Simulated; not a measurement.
# Real and imaginary parts of ε for PbF₂

Fluorocronite (PbF₂), cubic, space group Fm3̄m (No. 225), with a = 5.927 Å. The run used PBE, from independent transitions between the bands, on a mesh of 10 × 10 × 10 k-points, with Gaussian lines of 0.17 eV full width.

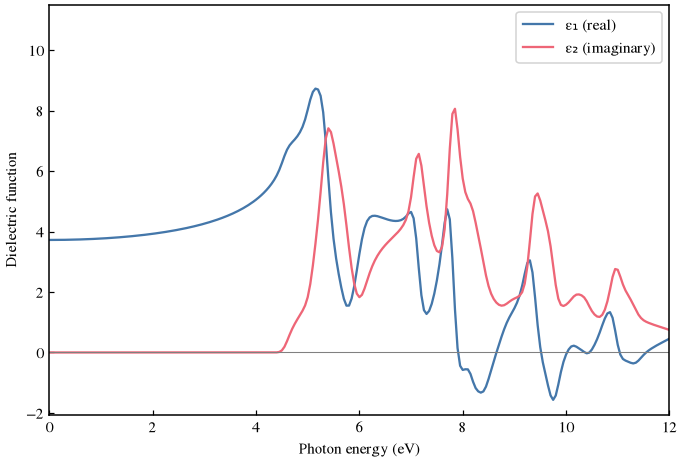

With the ions held still, the dielectric constant at zero frequency is 3.72; its root, 1.93, is the refractive index between the lattice vibrations and the gap. ε₂ is largest at 7.8 eV, where it reaches 8.06, with further clear peaks at 5.4, 7.1 and 9.4 eV. ε₁ first turns negative at 7.9 eV. The smallest vertical gap on the mesh is 4.57 eV.

Small bumps, above all near the onset, can be left over from the k-mesh. The attraction between electron and hole is left out; with a gap this wide it binds excitons that shape the first part of a measured spectrum. Local fields are left out too. The gap of PBE is as a rule too small: direct transitions that show just above it here may need more energy in the real crystal. Spin–orbit coupling, sizeable for Pb, isn't included.

Unless a measurement is named, the values are calculated.

Cost of the run (SCF and optical response, PBE, PbF2, 3 atoms, k-mesh 7×7×7, cutoff 420 eV, dense mesh 10×10×10): 6.6 s of wall time on 4 threads of Arm Neoverse V2, shared host.
